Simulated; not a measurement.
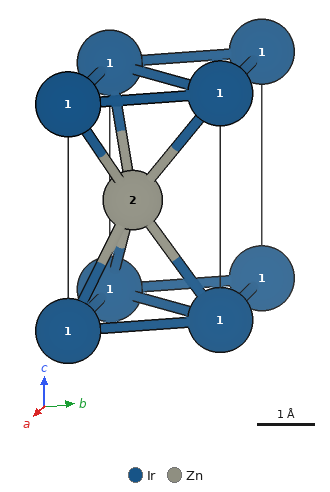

The structure as given in the input (ball-and-stick view of the cell of the calculation, seen slightly off an axis; atoms are numbered from 1 in the order of the input). An atom can appear more than once, as a periodic image.

# Run report: ZnIr, single-point calculation

- system: ZnIr (2 atoms in the cell)
- method: DFT PBEsol, scalar-relativistic, plane waves, PAW, no spin polarisation

The structure derives from a Materials Project entry. It belongs to a series of runs on one base structure; here: states of the whole zone by energy, transport at constant relaxation time. Figures and captions count atoms from 1; the log counts them from 0 in places.

**Input file**
```yaml
crystal:
  lattice:
    - [2.777180367, 0.0, 0.0]
    - [-1.3885901835, 2.4051087487, 0.0]
    - [0.0, 0.0, 4.1638640301]
  atoms:
    - { symbol: Ir, position: [0.0, 0.0, 0.0] }
    - { symbol: Zn, position: [0.6666666667, 0.3333333333, 0.5] }
basis:
  ecutwfc: 420
  ecutrho_ratio: 4
kpoints:
  mp_grid: { grid: [14, 14, 8] }
hamiltonian:
  xc: pbesol
scf:
  occupations: { method: gaussian, width: 0.05 }
output:
  forces: true
  stress: true
  eigenvalues: true
  states_by_energy: { minimum_broadening: 0.025 }
```

Run on 4 threads of Arm Neoverse V1, 24 GiB of memory available, shared host.

Launch command:
```bash
dft run input.yaml --threads 4 --pin off --max-ram 9216MiB --backend cpu --events-out ev --progress --plain --runs-dir out
```

**The program's output**
```
Engine: dft, aarch64-unknown-linux-gnu
Pseudopotentials: kind: paw
Pseudopotential: Ir, paw, valence charge 17, recommended cutoff 420 eV (normal), Ir.paw
Pseudopotential: Zn, paw, valence charge 12, recommended cutoff 420 eV (normal), Zn.paw
Functional definition: PBEsol
  exchange = pbesol_x
  correlation = pbesol_c
Crystal: 2 atoms, lattice volume = 27.812 Å³
Basis set: ecut = 420 eV, 565 PW (Γ), exchange–correlation on 40×40×60 points (8 copies of the dense FFT grid, shifted against one another)
Bands: 19, of which v1, the nominal top of the filled ones, is band 15 counted from 1 (14 counted from 0)
Symmetry: 12 space group operations
Space group: P-6m2 (ITA 187), of the structure as read, at distance tolerance 3.0e-5 Å
k-points: 120 of 1568 (time reversal used)
Non-local potential: Ir, projectors of the file, l = 0: 3, l = 1: 2, l = 2: 2, l = 3: 1
Non-local potential: Zn, projectors of the file, l = 0: 2, l = 1: 2, l = 2: 3, l = 3: 1
PAW form: soft (Blöchl's): semilocal exchange-correlation on the pseudo side does not see the compensation charge
PAW frozen core: Ir, regenerated for the run's functional, and the local potential with it (the file was generated under x = pbe(κ = 0.804, μ = 0.2195149727645171), c = pbe(β = 0.06672455060314922))
PAW frozen core: Zn, regenerated for the run's functional, and the local potential with it (the file was generated under x = pbe(κ = 0.804, μ = 0.2195149727645171), c = pbe(β = 0.06672455060314922))
PAW one-centre angular grid: Ir, 590 points (default); XC on 64 Gauss nodes
PAW one-centre angular grid: Zn, 590 points (default); XC on 64 Gauss nodes
Initial density: superposition of atomic densities (neutral atoms: chi_scale 0, normalization atom), corrected by the library's trained network
Initial wavefunctions: pseudopotential atomic-orbital guess
Functional: x = pbesol(κ = 0.804, μ = 0.12345679012345678), c = pbesol(β = 0.046)
SCF iter   1: F=—  HF=-15080.277305 eV  |F-HF|=—  |Δ(HF+E_count)|=         —  Δρ=7.14e-3  dr2=1.46e-2  ethr=1.77e-3  ⟨swp⟩=5.4  Hψ=9914  notcnv=0
preconditioner: auto → none  [insulator: Δε(μ)=0.077 eV  Ē_g=11.580 eV  σ=0.050 eV  W_gap=0.54  n_scr=8 (ndim 8)  ℏωp=32.3 eV  f_vac=0.000  D(μ)=0.56/eV (n_scr^D=2)  ε∞_Penn≈8.8]
SCF iter   2: F=—  HF=-15080.274871 eV  |F-HF|=—  |Δ(HF+E_count)|=   2.43e-3  Δρ=2.62e-3  dr2=1.28e-3  ethr=5.05e-5  ⟨swp⟩=2.2  Hψ=4567  notcnv=0  defer=28
SCF iter   3: F=—  HF=-15080.274795 eV  |F-HF|=—  |Δ(HF+E_count)|=   7.65e-5  Δρ=1.02e-3  dr2=1.06e-4  ethr=4.43e-6  ⟨swp⟩=2.1  Hψ=3357  notcnv=0  defer=28
SCF iter   4: F=—  HF=-15080.274778 eV  |F-HF|=—  |Δ(HF+E_count)|=   1.63e-5  Δρ=3.80e-4  dr2=9.44e-6  ethr=3.67e-7  ⟨swp⟩=2.0  Hψ=3029  notcnv=0  defer=28
SCF iter   5: F=—  HF=-15080.274776 eV  |F-HF|=—  |Δ(HF+E_count)|=   2.46e-6  Δρ=2.91e-5  dr2=6.79e-8  ethr=3.26e-8  ⟨swp⟩=2.1  Hψ=3995  notcnv=0  defer=28
SCF iter   6: F=-15080.274776 eV  HF=-15080.274776 eV  |F-HF|=1.23e-9  |Δ(HF+E_count)|=   6.02e-8  Δρ=4.47e-6  dr2=3.44e-9  ethr=2.34e-10  ⟨swp⟩=4.1  Hψ=8860  notcnv=0
SCF 1 converged in 6 iterations: F = -15080.274776 eV  dr2 = 3.44e-9
  greatest PAW one-centre occupation: 1.000 electrons in one spin orbital (limit 2), on the Ir atom at site 0 (counted from 0), in its partial waves of l = 0
```

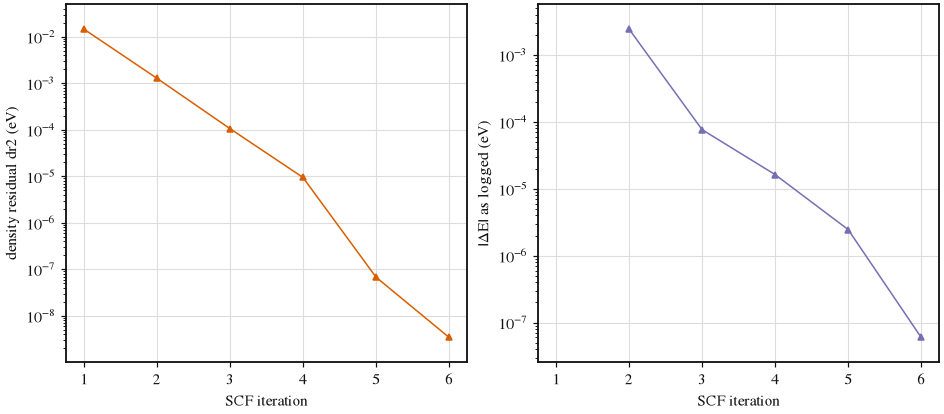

Convergence of the self-consistent field: density residual dr2 and size of the energy change against the SCF iteration. The residual falls at every step.

```
NSCF: frozen V_eff on 8 k-points
SCF converged after 6 iterations
Free energy (F): -15080.274776 eV
Harris-Foulkes:  -15080.274776 eV  (|F-HF|=1.23e-9)
Internal energy: -15080.274252 eV  (E = F + TS)
E sigma→0 (E₀):  -15080.274514 eV
Entropy (-TS):   -0.000523 eV (-0.262 meV/atom)
Fermi energy:    18.531664 eV
--- Per-component energies (eV) ---
  E_band       = -47.466418
  E_kinetic    = 755.787308
  E_local      = -2618.550017  (includes V_loc(G=0)·N_el)
  E_nonlocal   = 688.897398
  E_hartree    = 1053.170128
  E_xc         = -403.270417
  E_vxc        = -353.607066  (∫ρ·V_xc dr)
  E_paw        = -10877.134962  (= ΣΔE_a)
  E_vpaw       = -626.334961  (= ΣTr[D̂ρ^β])
  E_aug_tail   = -0.000317  (compensation charges beyond the density's cutoff)
  E_ewald      = -3680.236012
  E_core_change = 1.062640  (= ΣΔE_core)
  E_smearing   = -0.000523  (= −TS)
  E_closure    = 0.000000  (closes the sum)
  Σ components = -15080.274776   (vs F -15080.274776, Δ=0.00e0)
--- Forces (eV/Å), atoms counted from 1 ---
  atom   1  Ir     0.00000000     0.00000000     0.00000000
  atom   2  Zn    -0.00000000    -0.00000000     0.00000000
  max |Σ_I F_I| component: 1.02e-16 eV/Å
--- Stress (GPa, compression-positive) ---
       -4.492681       0.000000       0.000000
        0.000000      -4.492681       0.000000
        0.000000       0.000000      -2.815608
  P = ⅓ Tr σ = -3.9337 GPa (-39.337 kbar)
--- Band table (eV; the first three rows and the last of 120) ---
  k-point 0: bands = ["-73.4091", "-30.1376", "-30.1376", "-30.0769", "7.9545", "10.6580", "11.4445", "11.4445", "11.7823", "11.7823", "13.5510", "15.8296", "15.8296", "17.7795", "18.4257", "18.4257", "24.0256", "32.9111", "35.0671"]
  k-point 1: bands = ["-73.4091", "-30.1376", "-30.1376", "-30.0775", "8.1240", "10.6759", "11.4363", "11.4363", "11.7799", "11.7799", "13.4129", "15.8529", "15.8529", "17.1770", "18.4145", "18.4145", "24.9274", "32.9060", "35.0761"]
  k-point 2: bands = ["-73.4091", "-30.1376", "-30.1376", "-30.0790", "8.6172", "10.7071", "11.4192", "11.4192", "11.7710", "11.7710", "12.9533", "15.9117", "15.9117", "16.1292", "18.3854", "18.3854", "26.9026", "32.9103", "34.9468"]
  k-point 119: bands = ["-73.3729", "-30.5085", "-30.4364", "-30.0049", "11.0967", "11.3027", "11.3720", "11.3750", "11.5398", "14.3143", "14.7147", "14.9008", "15.7795", "17.6512", "19.6907", "23.5591", "23.9543", "24.4697", "24.7545"]
```

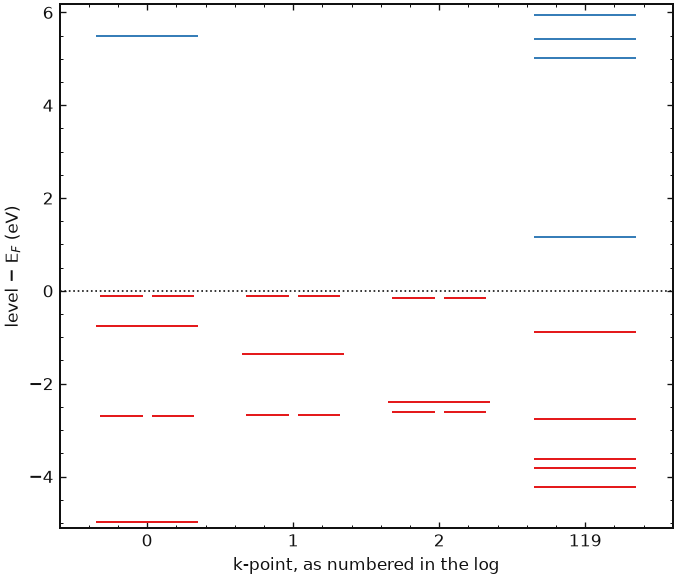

Kohn–Sham levels near the Fermi level (dotted) at the few k-points that the log prints; levels within 0.02 eV of each other stand side by side. The system is metallic on the full mesh.

**Results in brief**

| quantity | value |
| --- | --- |
| outcome | converged |
| space group (tolerance 0.01 Å) | P-6m2 (187) |
| electrons treated | 29 |
| free energy | −15080.2748 eV |
| Fermi energy | 18.532 eV |
| gap on the k-point mesh | none (metallic) |
| pressure | −3.93 GPa |
| largest force (length of the vector) | under 0.001 eV/Å |
| wall time | 1.7 min (CPU time 6 min) |
| peak memory | 1.2 GiB |

**Notes**

Spin–orbit coupling is left out, which matters for Ir.
